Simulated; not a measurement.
RbAsF6: band-structure calculation (part 1 of 2)

- system: RbAsF6 (R-3, 8 atoms in the cell)
- method: DFT, PBE with spin-orbit coupling, plane waves, PAW

The structure derives from a Materials Project entry. The geometry comes from this level: r2SCAN. Figures and captions count atoms from 1; the log counts them from 0 in places.

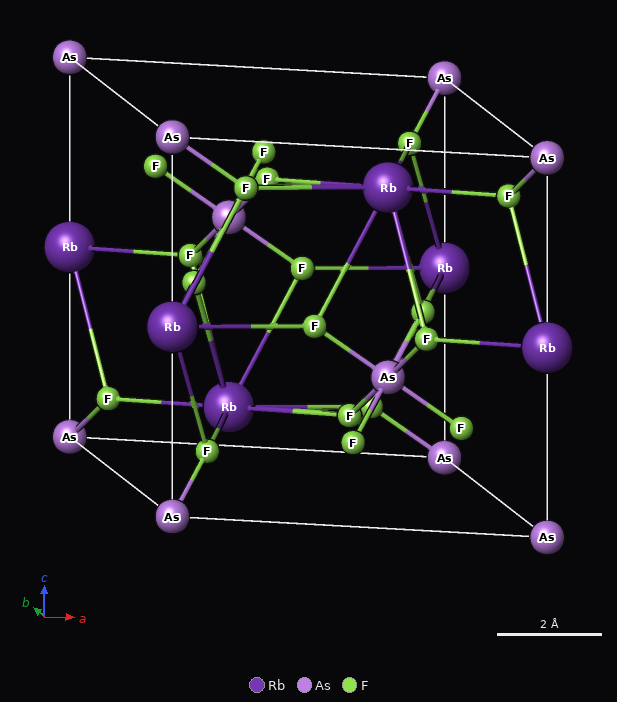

**Figure 1.** The input geometry (ball-and-stick view of the cell 3 times as large as that of the calculation, set on its symmetry axes, seen slightly off an axis). An atom can appear more than once, as a periodic image.

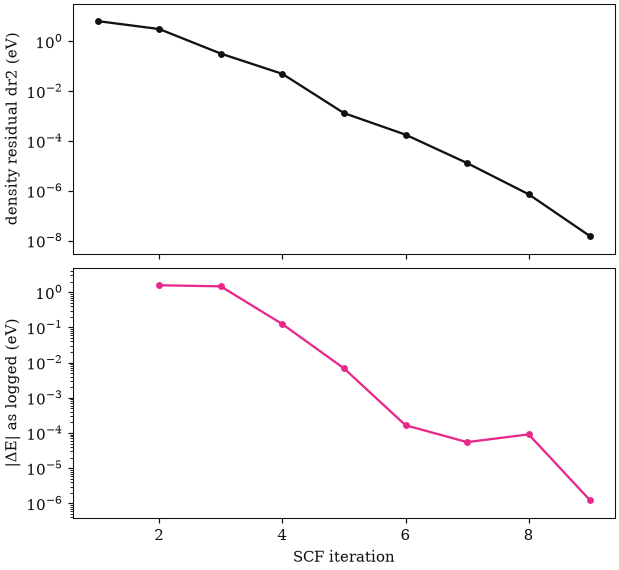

**Figure 2.** Convergence of the self-consistent field: density residual dr2 and size of the energy change against the SCF iteration. The residual falls at every step.

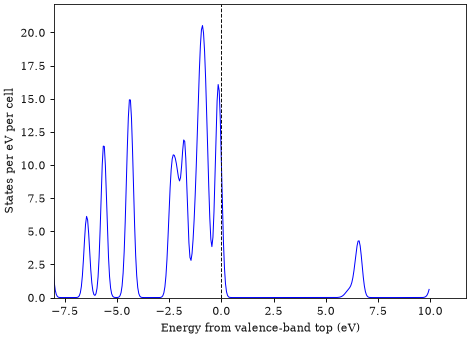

**Figure 3.** Density of states (the curve is built from the levels of the k mesh with Gaussians 0.3 eV wide, which also blur the band edges), with energies from the valence-band top. There is a gap of 5.79 eV on the k-point mesh. Small ripples come from the finite k-point mesh.

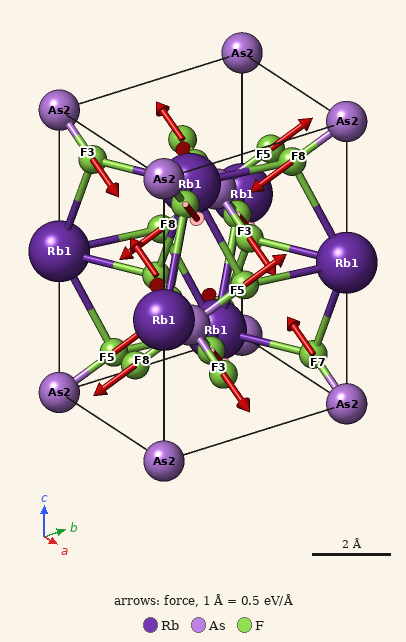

**Figure 4.** Forces on the atoms as red arrows (ball-and-stick view of the cell 3 times as large as that of the calculation, set on its symmetry axes, seen slightly off an axis; atoms are numbered from 1 in the order of the input). The largest act on all 6 F atoms (0.67 eV/Å). The geometry is not a stationary point of this energy.

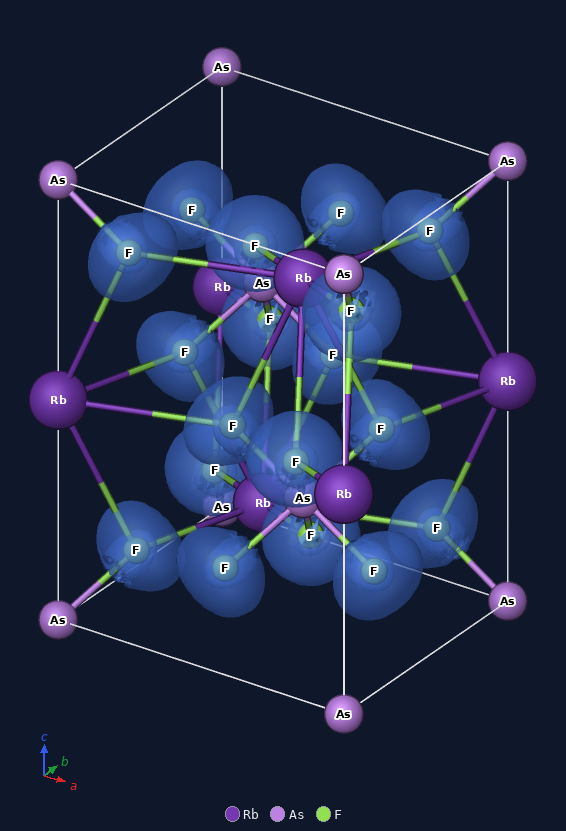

**Figure 5.** Isosurface of the electron localisation function at 0.75 (blue), seen slightly off an axis. Core shells and regions of very low density are left out. Sticks mark near contacts. The outline is the cell set on symmetry axes. Profiles from the grid: As–F (1.74 Å): the ELF peaks at about 0.75 between the atoms. Rb–F (2.96 Å): the ELF is about 0.05 at the midpoint, which marks a largely ionic contact. In a PAW calculation such maps are meaningful between the atoms, not at the nuclei.

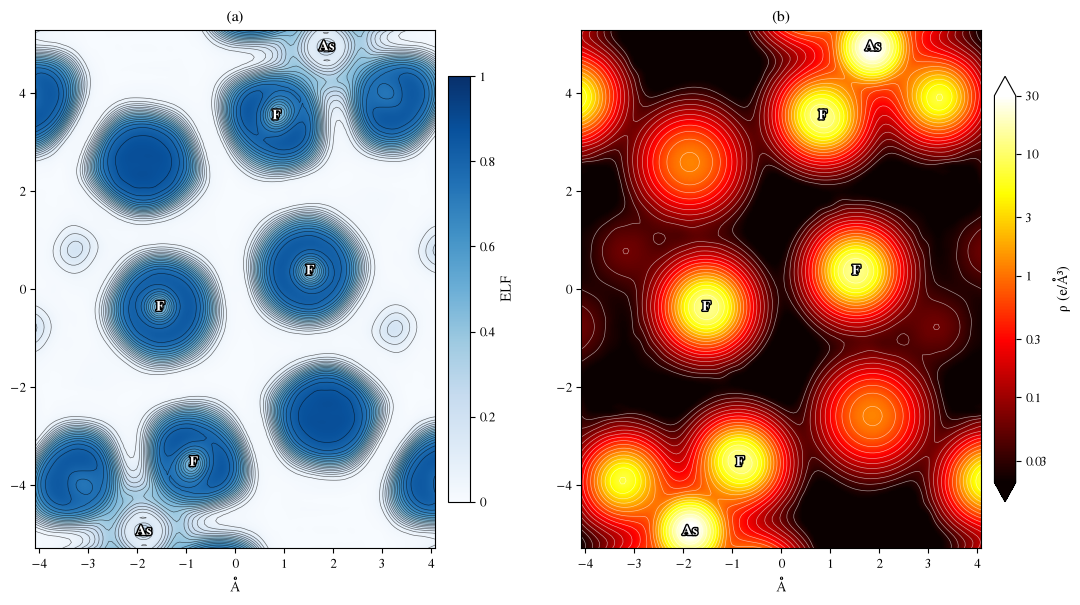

**Figure 6.** (a) electron localisation function; (b) valence charge density (pseudo) on the (101̄) plane of the conventional cell. The section cuts through As and F sites. As–F (1.74 Å): ρ at the midpoint is about 1.1 e/Å³; the ELF peaks at about 0.75 between the atoms. Away from the nuclei the density in this plane falls to 0.008 e/Å³ at its lowest.

The input that produced these results follows, with the program's output.

### Input
```yaml
crystal:
  lattice:
    - [3.7311003745, 2.1541518056, 2.4950148378]
    - [-3.7311003745, 2.1541518056, 2.4950148378]
    - [0.0, -4.3083036112, 2.4950148378]
  atoms:
    - { symbol: Rb, position: [0.5, 0.5, 0.5] }
    - { symbol: As, position: [0.0, 0.0, 0.0] }
    - { symbol: F, position: [0.0768714235, 0.7130340102, 0.8030542355] }
    - { symbol: F, position: [0.8030542355, 0.0768714235, 0.7130340102] }
    - { symbol: F, position: [0.2869659898, 0.1969457645, 0.9231285765] }
    - { symbol: F, position: [0.1969457645, 0.9231285765, 0.2869659898] }
    - { symbol: F, position: [0.9231285765, 0.2869659898, 0.1969457645] }
    - { symbol: F, position: [0.7130340102, 0.8030542355, 0.0768714235] }
kpoints:
  mp_grid: { grid: [6, 6, 6] }
  band_path:
    path:
      - [0.0, 0.0, 0.0]
      - [0.5, 0.0, 0.0]
      - [0.5, -0.5, 0.5]
      - [0.390251533, -0.609748467, 0.390251533]
      - [0.5, -0.5, 0.0]
    npoints: 1
hamiltonian:
  xc: pbe
scf:
  occupations: { method: fixed }
  n_extra_bands: 12
magnetization:
  noncollinear: true
  spin_orbit: true
output:
  forces: true
  stress: true
  eigenvalues: true
  write_density: true
  write_potential: true
  elf: true
  volumetric_format: npy
```

Run as:
```bash
dft run input.yaml --threads 4 --pin off --max-ram 5529MiB --backend cpu --events-out ev --progress --plain --runs-dir out
```

### The program's output
```
scf.n_extra_bands = 12 over 66 filled bands (N_el = 66.0): the run solves 78 bands
Engine: dft, aarch64-unknown-linux-gnu
Pseudopotentials: kind: paw_fr
Pseudopotential: Rb, paw_fr, valence charge 9, recommended cutoff 420 eV (normal), Rb.paw#standard-fr
Pseudopotential: As, paw_fr, valence charge 15, recommended cutoff 420 eV (normal), As.paw#standard-fr
Pseudopotential: F, paw_fr, valence charge 7, recommended cutoff 420 eV (normal), F.paw#standard-fr
Functional definition: PBE
  parameter kappa = 0.804
  parameter beta = 0.06672455060314922
  exchange = pbe_x(kappa = kappa, mu = beta*pi^2/3)
  correlation = pbe_c(beta = beta)
non-collinear run that drives no moment, with spin-orbit: no starting moment large enough to seed its density (crystal.atoms[].spin), no starting occupations that ask for one, no magnetisation constraint and no magnetic field, so the semilocal B_xc is pinned to zero
Crystal: 8 atoms, lattice volume = 120.320 Å³
Basis set: ecut = 420 eV, 2349 PW (Γ), exchange–correlation on 72×72×72 points (8 copies of the dense FFT grid, shifted against one another)
Bands: 78, of which v1, the nominal top of the filled ones, is band 66 counted from 1 (65 counted from 0)
Symmetry: 6 space group operations + 6 with time reversal
Magnetic group: BNS 148.18 (UNI 1248), of the structure as read, at distance tolerance 4.9e-5 Å
k-points: 40 of 216
Projection manifold: j_resolved (fully-relativistic pseudo-atomic orbitals)
Non-local potential: Rb, projectors of the file, l = 0: 3, l = 1: 4, l = 2: 4
Non-local potential: As, projectors of the file, l = 0: 2, l = 1: 4, l = 2: 6, l = 3: 2
Non-local potential: F, projectors of the file, l = 0: 2, l = 1: 4, l = 2: 2
PAW form: soft (Blöchl's): semilocal exchange-correlation on the pseudo side does not see the compensation charge
PAW one-centre angular grid: Rb, 110 points (default); XC on 64 Gauss nodes
PAW one-centre angular grid: As, 590 points (default); XC on 64 Gauss nodes
PAW one-centre angular grid: F, 110 points (default); XC on 64 Gauss nodes
Initial density: superposition of atomic densities (chi_scale 0.1, normalization cell, long waves kept (reshape's long-wave potential 0.01 eV rms))
Initial wavefunctions: pseudopotential atomic-orbital guess
Functional: x = pbe(κ = 0.804, μ = 0.2195149727645171), c = pbe(β = 0.06672455060314922)
```

Time and hardware: the run behind this (8 atoms in its input) took 29 s of wall time on 4 threads of Arm Neoverse V2, with a peak memory of 1.1 GiB. The host was shared, and the program was a development build.
